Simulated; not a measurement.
**Run report: Al26GeN27, field-gradient calculation (part 1 of 4)**

Al26GeN27 (defect cell, 54 atoms in the cell), computed with DFT, PBE, plane waves, PAW, spin-polarised.

The structure derives from an entry of the Crystallography Open Database.

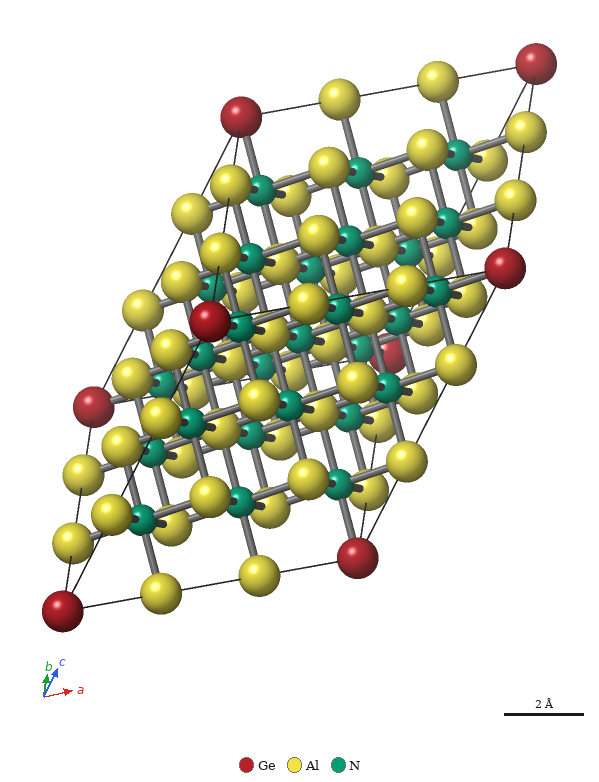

The structure (ball-and-stick view of the cell of the calculation, seen at an oblique angle).

### Input file
```yaml
crystal:
  lattice:
    - [0.0, 5.907, 5.907]
    - [5.907, 0.0, 5.907]
    - [5.907, 5.907, 0.0]
  atoms:
    - { symbol: Ge, position: [0.0, 0.0, 0.0], spin: 1.0 }
    - { symbol: Al, position: [0.0, 0.0, 0.3333333333] }
    - { symbol: Al, position: [0.0, 0.0, 0.6666666667] }
    - { symbol: Al, position: [0.0, 0.3333333333, 0.0] }
    - { symbol: Al, position: [0.0, 0.3333333333, 0.3333333333] }
    - { symbol: Al, position: [0.0, 0.3333333333, 0.6666666667] }
    - { symbol: Al, position: [0.0, 0.6666666667, 0.0] }
    - { symbol: Al, position: [0.0, 0.6666666667, 0.3333333333] }
    - { symbol: Al, position: [0.0, 0.6666666667, 0.6666666667] }
    - { symbol: Al, position: [0.3333333333, 0.0, 0.0] }
    - { symbol: Al, position: [0.3333333333, 0.0, 0.3333333333] }
    - { symbol: Al, position: [0.3333333333, 0.0, 0.6666666667] }
    - { symbol: Al, position: [0.3333333333, 0.3333333333, 0.0] }
    - { symbol: Al, position: [0.3333333333, 0.3333333333, 0.3333333333] }
    - { symbol: Al, position: [0.3333333333, 0.3333333333, 0.6666666667] }
    - { symbol: Al, position: [0.3333333333, 0.6666666667, 0.0] }
    - { symbol: Al, position: [0.3333333333, 0.6666666667, 0.3333333333] }
    - { symbol: Al, position: [0.3333333333, 0.6666666667, 0.6666666667] }
    - { symbol: Al, position: [0.6666666667, 0.0, 0.0] }
    - { symbol: Al, position: [0.6666666667, 0.0, 0.3333333333] }
    - { symbol: Al, position: [0.6666666667, 0.0, 0.6666666667] }
    - { symbol: Al, position: [0.6666666667, 0.3333333333, 0.0] }
    - { symbol: Al, position: [0.6666666667, 0.3333333333, 0.3333333333] }
    - { symbol: Al, position: [0.6666666667, 0.3333333333, 0.6666666667] }
    - { symbol: Al, position: [0.6666666667, 0.6666666667, 0.0] }
    - { symbol: Al, position: [0.6666666667, 0.6666666667, 0.3333333333] }
    - { symbol: Al, position: [0.6666666667, 0.6666666667, 0.6666666667] }
    - { symbol: "N", position: [0.1666666667, 0.1666666667, 0.1666666667] }
    - { symbol: "N", position: [0.1666666667, 0.1666666667, 0.5] }
    - { symbol: "N", position: [0.1666666667, 0.1666666667, 0.8333333333] }
    - { symbol: "N", position: [0.1666666667, 0.5, 0.1666666667] }
    - { symbol: "N", position: [0.1666666667, 0.5, 0.5] }
    - { symbol: "N", position: [0.1666666667, 0.5, 0.8333333333] }
    - { symbol: "N", position: [0.1666666667, 0.8333333333, 0.1666666667] }
    - { symbol: "N", position: [0.1666666667, 0.8333333333, 0.5] }
    - { symbol: "N", position: [0.1666666667, 0.8333333333, 0.8333333333] }
    - { symbol: "N", position: [0.5, 0.1666666667, 0.1666666667] }
    - { symbol: "N", position: [0.5, 0.1666666667, 0.5] }
    - { symbol: "N", position: [0.5, 0.1666666667, 0.8333333333] }
    - { symbol: "N", position: [0.5, 0.5, 0.1666666667] }
    - { symbol: "N", position: [0.5, 0.5, 0.5] }
    - { symbol: "N", position: [0.5, 0.5, 0.8333333333] }
    - { symbol: "N", position: [0.5, 0.8333333333, 0.1666666667] }
    - { symbol: "N", position: [0.5, 0.8333333333, 0.5] }
    - { symbol: "N", position: [0.5, 0.8333333333, 0.8333333333] }
    - { symbol: "N", position: [0.8333333333, 0.1666666667, 0.1666666667] }
    - { symbol: "N", position: [0.8333333333, 0.1666666667, 0.5] }
    - { symbol: "N", position: [0.8333333333, 0.1666666667, 0.8333333333] }
    - { symbol: "N", position: [0.8333333333, 0.5, 0.1666666667] }
    - { symbol: "N", position: [0.8333333333, 0.5, 0.5] }
    - { symbol: "N", position: [0.8333333333, 0.5, 0.8333333333] }
    - { symbol: "N", position: [0.8333333333, 0.8333333333, 0.1666666667] }
    - { symbol: "N", position: [0.8333333333, 0.8333333333, 0.5] }
    - { symbol: "N", position: [0.8333333333, 0.8333333333, 0.8333333333] }
magnetization:
  spin_polarized: true
kpoints:
  mp_grid: { grid: [3, 3, 3] }
scf:
  occupations: { method: gaussian, width: 0.15 }
hamiltonian:
  xc: pbe
  pseudopotentials: { kind: paw }
output:
  forces: true
  stress: true
  populations: true
  efg:
    quadrupole_moments_barn: { Ge: -0.196, Al: 0.1466, "N": 0.02044 }
    contact_densities: true
  write_density: true
  write_potential: true
  elf: true
  volumetric_format: npy
```

Command:
```bash
dft run input.yaml --threads 1 --pin off --max-ram 3072MiB --backend cpu --events-out ev --progress --plain --runs-dir out
```

### Log
```
Engine: dft, x86_64-unknown-linux-gnu
Pseudopotentials: kind: paw
Pseudopotential: Ge, paw, valence charge 14, recommended cutoff 420 eV (normal), Ge.paw
Pseudopotential: Al, paw, valence charge 3, recommended cutoff 420 eV (normal), Al.paw
Pseudopotential: N, paw, valence charge 5, recommended cutoff 420 eV (normal), N.paw
Functional definition: PBE
  parameter kappa = 0.804
  parameter beta = 0.06672455060314922
  exchange = pbe_x(kappa = kappa, mu = beta*pi^2/3)
  correlation = pbe_c(beta = beta)
Crystal: 54 atoms, lattice volume = 412.222 Å³
Basis set: ecut = 420 eV, 7991 PW (Γ), exchange–correlation on 120×120×120 points (8 copies of the dense FFT grid, shifted against one another)
Bands: 168, of which v1, the nominal top of the filled ones, is band 114 counted from 1 (113 counted from 0)
Symmetry: 48 space group operations
Space group: Fm-3m (ITA 225), of the structure as read, at distance tolerance 7.4e-5 Å
Magnetic group: BNS 225.116 (UNI 1618), of the structure as read, at distance tolerance 7.4e-5 Å
k-points: 4 of 27
Non-local potential: Ge, projectors of the file, l = 0: 2, l = 1: 2, l = 2: 3, l = 3: 1
Non-local potential: Al, projectors of the file, l = 0: 2, l = 1: 2, l = 2: 1
Non-local potential: N, projectors of the file, l = 0: 2, l = 1: 2, l = 2: 1
PAW form: soft (Blöchl's): semilocal exchange-correlation on the pseudo side does not see the compensation charge
PAW one-centre angular grid: Ge, 590 points (default); XC on 64 Gauss nodes
PAW one-centre angular grid: Al, 110 points (default); XC on 64 Gauss nodes
PAW one-centre angular grid: N, 110 points (default); XC on 64 Gauss nodes
Initial density: superposition of atomic densities (chi_scale 0.1, normalization cell, long waves kept (reshape's long-wave potential 0.01 eV rms))
Starting moments: Σ|m| = 1 μB on 1 of 54 sites
Initial wavefunctions: pseudopotential atomic-orbital guess
Functional: x = pbe(κ = 0.804, μ = 0.2195149727645171), c = pbe(β = 0.06672455060314922)
SCF iter   1: F=—  HF=-28722.968580 eV  |F-HF|=—  |Δ(HF+E_count)|=         —  Δρ=7.81e-2 (↑7.57e-2 ↓7.81e-2)  dr2=9.40e1  dr2_m=2.05e0  M=0.491 μB ∫|m|=0.513 μB  β_m=0.30  ethr=3.10e-3  ⟨swp⟩=14.5  Hψ=9969  notcnv=0  defer=28
preconditioner: auto → Kerker (q_TF=auto, 2.470 Å⁻¹)  [metal: Δε(μ)=0.031 eV  Ē_g=16.720 eV  σ=0.150 eV  W_gap=0.12  n_scr=112 (ndim 8)  ℏωp=27.3 eV  f_vac=0.000  D(μ)=4.90/eV (n_scr^D=14)]
spin=Collinear: Kerker preconditioning applied to the charge; magnetization (m = ρ↑ − ρ↓) channel mixes plain (no charge-response kernel on spin).
SCF iter   2: F=—  HF=-28703.603973 eV  |F-HF|=—  |Δ(HF+E_count)|=    1.94e1  Δρ=4.68e-2 (↑4.48e-2 ↓4.68e-2)  dr2=3.33e1  dr2_m=1.00e0  M=0.435 μB ∫|m|=0.455 μB  β_m=0.30  ethr=3.10e-3  ⟨swp⟩=2.2  Hψ=2392  notcnv=0  defer=386
SCF iter   3: F=—  HF=-28693.163285 eV  |F-HF|=—  |Δ(HF+E_count)|=    1.04e1  Δρ=2.16e-2 (↑2.06e-2 ↓2.16e-2)  dr2=2.56e0  dr2_m=4.86e-1  M=0.346 μB ∫|m|=0.380 μB  β_m=0.30  ethr=3.10e-3  ⟨swp⟩=3.4  Hψ=2259  notcnv=0  defer=384
SCF iter   4: F=—  HF=-28692.469243 eV  |F-HF|=—  |Δ(HF+E_count)|=   6.94e-1  Δρ=8.81e-3 (↑8.81e-3 ↓8.26e-3)  dr2=1.02e-1  dr2_m=2.41e-1  M=0.317 μB ∫|m|=0.334 μB  β_m=0.30  ethr=1.13e-3  ⟨swp⟩=2.0  Hψ=1519  notcnv=0  defer=380
SCF iter   5: F=—  HF=-28692.457322 eV  |F-HF|=—  |Δ(HF+E_count)|=   1.19e-2  Δρ=6.12e-3 (↑6.12e-3 ↓5.53e-3)  dr2=2.81e-2  dr2_m=1.19e-1  M=0.291 μB ∫|m|=0.310 μB  β_m=0.30  ethr=4.50e-5  ⟨swp⟩=2.8  Hψ=1774  notcnv=0  defer=380
SCF iter   6: F=—  HF=-28692.448852 eV  |F-HF|=—  |Δ(HF+E_count)|=   8.47e-3  Δρ=4.08e-3 (↑3.81e-3 ↓4.08e-3)  dr2=4.62e-3  dr2_m=5.85e-2  M=0.267 μB ∫|m|=0.286 μB  β_m=0.30  ethr=1.24e-5  ⟨swp⟩=2.0  Hψ=1872  notcnv=0  defer=380
SCF iter   7: F=—  HF=-28692.449971 eV  |F-HF|=—  |Δ(HF+E_count)|=   1.12e-3  Δρ=2.83e-3 (↑2.72e-3 ↓2.83e-3)  dr2=3.21e-3  dr2_m=2.88e-2  M=0.246 μB ∫|m|=0.264 μB  β_m=0.30  ethr=2.04e-6  ⟨swp⟩=1.9  Hψ=987  notcnv=0  defer=380
Mixer restart at iter 7: flushing history
spin-set hold released at iteration 7 (site moments contracting): the magnetisation degrees of freedom join the quasi-Newton model from the next iteration; the mixer history was flushed
SCF iter   8: F=—  HF=-28692.450902 eV  |F-HF|=—  |Δ(HF+E_count)|=   9.31e-4  Δρ=1.97e-3 (↑1.92e-3 ↓1.97e-3)  dr2=2.46e-3  dr2_m=1.42e-2  M=0.227 μB ∫|m|=0.244 μB  β_m=0.65  ethr=1.42e-6  ⟨swp⟩=1.4  Hψ=967  notcnv=0  defer=380
SCF iter   9: F=—  HF=-28692.452405 eV  |F-HF|=—  |Δ(HF+E_count)|=   1.50e-3  Δρ=2.84e-4 (↑2.84e-4 ↓2.54e-4)  dr2=6.38e-4  dr2_m=2.54e-4  M=0.151 μB ∫|m|=0.166 μB  β_m=0.82  ethr=1.08e-6  ⟨swp⟩=2.0  Hψ=1646  notcnv=0  defer=380
SCF iter  10: F=—  HF=-28692.452709 eV  |F-HF|=—  |Δ(HF+E_count)|=   3.04e-4  Δρ=1.86e-4 (↑1.81e-4 ↓1.86e-4)  dr2=2.35e-4  dr2_m=1.18e-4  M=0.106 μB ∫|m|=0.117 μB  β_m=0.91  ethr=2.81e-7  ⟨swp⟩=2.0  Hψ=1852  notcnv=0  defer=380
SCF iter  11: F=—  HF=-28692.453034 eV  |F-HF|=—  |Δ(HF+E_count)|=   3.25e-4  Δρ=9.40e-5 (↑9.40e-5 ↓6.58e-5)  dr2=2.08e-5  dr2_m=1.77e-5  M=0.042 μB ∫|m|=0.046 μB  β_m=0.74  ethr=1.04e-7  ⟨swp⟩=2.4  Hψ=1879  notcnv=0  defer=380
SCF iter  12: F=—  HF=-28692.453430 eV  |F-HF|=—  |Δ(HF+E_count)|=   3.96e-4  Δρ=3.79e-5 (↑3.45e-5 ↓3.79e-5)  dr2=3.89e-6  dr2_m=4.72e-6  M=0.022 μB ∫|m|=0.024 μB  β_m=0.87  ethr=9.16e-9  ⟨swp⟩=2.2  Hψ=2258  notcnv=0  defer=380
SCF iter  13: F=—  HF=-28692.453306 eV  |F-HF|=—  |Δ(HF+E_count)|=   1.24e-4  Δρ=2.35e-5 (↑2.23e-5 ↓2.35e-5)  dr2=2.17e-6  dr2_m=1.91e-6  M=0.014 μB ∫|m|=0.015 μB  β_m=0.94  ethr=1.71e-9  ⟨swp⟩=2.0  Hψ=1876  notcnv=0  defer=380
SCF iter  14: F=—  HF=-28692.453312 eV  |F-HF|=—  |Δ(HF+E_count)|=   6.27e-6  Δρ=5.77e-6 (↑5.77e-6 ↓5.75e-6)  dr2=3.85e-7  dr2_m=6.82e-8  M=0.003 μB ∫|m|=0.003 μB  β_m=0.90  ethr=9.57e-10  ⟨swp⟩=2.9  Hψ=2288  notcnv=0  defer=380
SCF iter  15: F=—  HF=-28692.453312 eV  |F-HF|=—  |Δ(HF+E_count)|=   1.52e-7  Δρ=2.04e-6 (↑2.04e-6 ↓1.90e-6)  dr2=6.03e-8  dr2_m=4.49e-9  M=0.001 μB ∫|m|=0.001 μB  β_m=0.89  ethr=4.41e-11  ⟨swp⟩=57.2  Hψ=16759  notcnv=0
SCF iter  16: F=—  HF=-28692.453312 eV  |F-HF|=—  |Δ(HF+E_count)|=   2.84e-9  Δρ=6.98e-7 (↑6.98e-7 ↓6.49e-7)  dr2=1.99e-8  dr2_m=6.76e-10  M=0.000 μB ∫|m|=0.000 μB  β_m=0.94  ethr=2.66e-11  ⟨swp⟩=7.5  Hψ=6311  notcnv=0
SCF iter  17: F=-28692.453312 eV  HF=-28692.453312 eV  |F-HF|=1.67e-9  |Δ(HF+E_count)|=   3.17e-9  Δρ=2.29e-7 (↑2.29e-7 ↓2.06e-7)  dr2=1.95e-9  dr2_m=7.75e-11  M=0.000 μB ∫|m|=0.000 μB  ethr=8.76e-12  ⟨swp⟩=7.0  Hψ=5905  notcnv=0
SCF 1 converged in 17 iterations: F = -28692.453312 eV  dr2 = 1.95e-9
  greatest PAW one-centre occupation: 1.000 electrons in one spin orbital (limit 2), on the Ge atom at site 0 (counted from 0), in its partial waves of l = 2
```

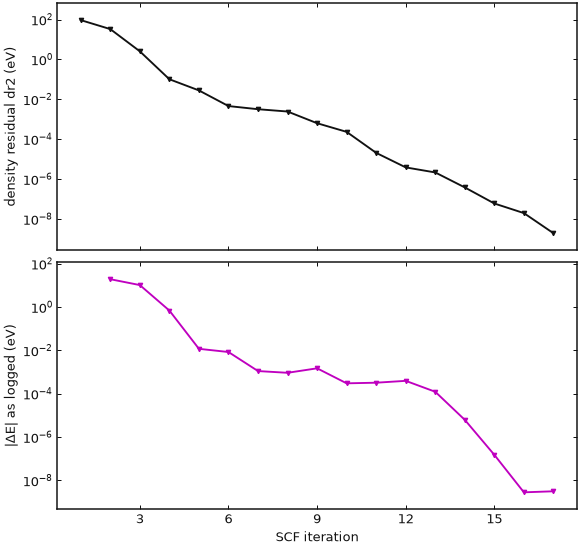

Convergence of the self-consistent field: density residual dr2 and size of the energy change against the SCF iteration. The residual falls at every step.

```
WARN: the starting moments were not kept: the SCF closed with an absolute magnetisation of 8.9e-5 μB, where they sum to 1 μB in size (1 site). That is at most 0.1 of that sum. Measured as dr2_m measures the in/out step, that magnetisation stands 6.4e-10 eV from none, at or under the dr2_threshold of 1.0e-7 eV: it is no larger than a step whose dr2_m would equal this threshold. The system may hold no moment; this SCF shows only that its start led to no more than that. To try another start: raise the starting moments (crystal.atoms[].spin, magnetization.per_species, magnetization.initial_magnetization, or on a non-collinear deck that types none of these the spinor_matrix: blocks that start its atoms; where the total moment is fixed, keep their sum and leave initial_magnetization as it is; typed ones take the place of any that the run laid by itself, positive ones on a crystal's lanthanoids without a Hubbard term where scf.initial_density.shell_occupations: [] is typed) or, if the notice of its spin-set hold's release reads "site moments contracting" or "site moments show no strong build", lengthen the hold (scf.mixing.spin_hold: { on: { confirm: 4 } }). Each may lead to a state that holds a moment. A second SCF, from the converged charge density, with the starting moments and any scf.initial_density.shell_occupations laid on it anew, would have followed, and was not run: the deck does not ask for one (magnetization.retry_lost_moments is false, the default). To let it run, set magnetization.retry_lost_moments: true and run the deck again, where that key's refused combinations let it; where memory then withholds it, that run's warning says so.
SCF converged after 17 iterations
Magnetization: 0.0001 μB (113.5000 up, 113.5000 down)
Absolute magnetization: 0.0001 μB (∫|ρ↑−ρ↓|, with the PAW one-centre terms)
Spin contamination: 0.0000 ħ² per cell (⟨S²⟩ above its minimum at these occupations)
Per-site moments (μB) at R_I (Å): [(1.67005092211321e-5, 0.8122125001624425), (3.0231423171184856e-7, 0.8122124999187788), (3.023142317630015e-7, 0.8122124999187788), (3.0231423169304824e-7, 0.8122124999187788), (1.1768404407634226e-7, 0.8122124999187784), (3.023142317334514e-7, 0.8122124999187788), (3.02314231814005e-7, 0.8122124999187788), (3.0231423181165763e-7, 0.8122124999187788), (1.1768404415324222e-7, 0.8122124999187784), (3.023142317368206e-7, 0.8122124999187788), (1.1768404410572398e-7, 0.8122124999187784), (3.0231423174922103e-7, 0.8122124999187788), (1.1768404407989252e-7, 0.8122124999187784), (1.176840440805695e-7, 0.8122124999187784), (9.676140499188729e-7, 0.8122124996751149), (3.023142317997559e-7, 0.8122124999187788), (9.676140499596046e-7, 0.8122124996751149), (9.676140499414588e-7, 0.812212499675115), (3.023142317215832e-7, 0.8122124999187788), (3.02314231782527e-7, 0.8122124999187788), (1.1768404413907091e-7, 0.8122124999187784), (3.0231423173109426e-7, 0.8122124999187788), (9.676140499064863e-7, 0.8122124996751149), (9.676140498861043e-7, 0.812212499675115), (1.1768404415482677e-7, 0.8122124999187784), (9.6761404997226e-7, 0.812212499675115), (1.1768404415534822e-7, 0.8122124999187788), (1.937099139732093e-7, 0.8122124999187784), (1.937099139724322e-7, 0.8122124999187784), (2.8412159536960465e-6, 0.8122124996751149), (1.9370991399385958e-7, 0.8122124999187784), (1.2296761528149724e-7, 0.8122124999187788), (1.2296761526298724e-7, 0.8122124999187788), (2.8412159535832882e-6, 0.8122124996751149), (1.2296761514814066e-7, 0.8122124999187788), (2.8412159536244947e-6, 0.812212499675115), (1.9370991397327668e-7, 0.8122124999187784), (1.22967615182858e-7, 0.8122124999187788), (1.2296761519871594e-7, 0.8122124999187788), (1.2296761529477636e-7, 0.8122124999187788), (-4.006448179286291e-8, 0.8122125001624425), (1.2296761529033576e-7, 0.8122124999187788), (1.2296761516104553e-7, 0.8122124999187788), (1.2296761519270643e-7, 0.8122124999187788), (1.937099139412966e-7, 0.8122124999187784), (2.841215953677848e-6, 0.8122124996751149), (1.2296761520363945e-7, 0.8122124999187788), (2.841215953645052e-6, 0.812212499675115), (1.2296761524246718e-7, 0.8122124999187788), (1.229676152453417e-7, 0.8122124999187788), (1.937099139724654e-7, 0.8122124999187784), (2.841215953642207e-6, 0.812212499675115), (1.9370991392177723e-7, 0.8122124999187784), (1.9370991393410469e-7, 0.8122124999187788)]
Free energy (F): -28692.453312 eV
Harris-Foulkes:  -28692.453312 eV  (|F-HF|=1.67e-9)
Internal energy: -28692.395430 eV  (E = F + TS)
E sigma→0 (E₀):  -28692.424371 eV
Entropy (-TS):   -0.057882 eV (-1.072 meV/atom)
Fermi energy:    16.991276 eV
--- Per-component energies (eV) ---
  E_band       = 1184.418472
  E_kinetic    = 4608.324582
  E_local      = -7260.404384  (includes V_loc(G=0)·N_el)
  E_nonlocal   = 1900.059312
  E_hartree    = 2964.874120
  E_xc         = -2856.216863
  E_vxc        = -3047.705970  (∫ρ·V_xc dr)
  E_paw        = -17629.620503  (= ΣΔE_a)
  E_vpaw       = -945.607179  (= ΣTr[D̂ρ^β])
  E_aug_tail   = 0.003031  (compensation charges beyond the density's cutoff)
  E_ewald      = -10419.414727
  E_smearing   = -0.057882  (= −TS)
  E_closure    = 0.000000  (closes the sum)
  Σ components = -28692.453312   (vs F -28692.453312, Δ=0.00e0)
```

Time and hardware: the run behind this (54 atoms in its input) took 63 s on one thread of AMD EPYC 9R45 (Zen 5). The host was shared, so the time is rough. The program was a development build.
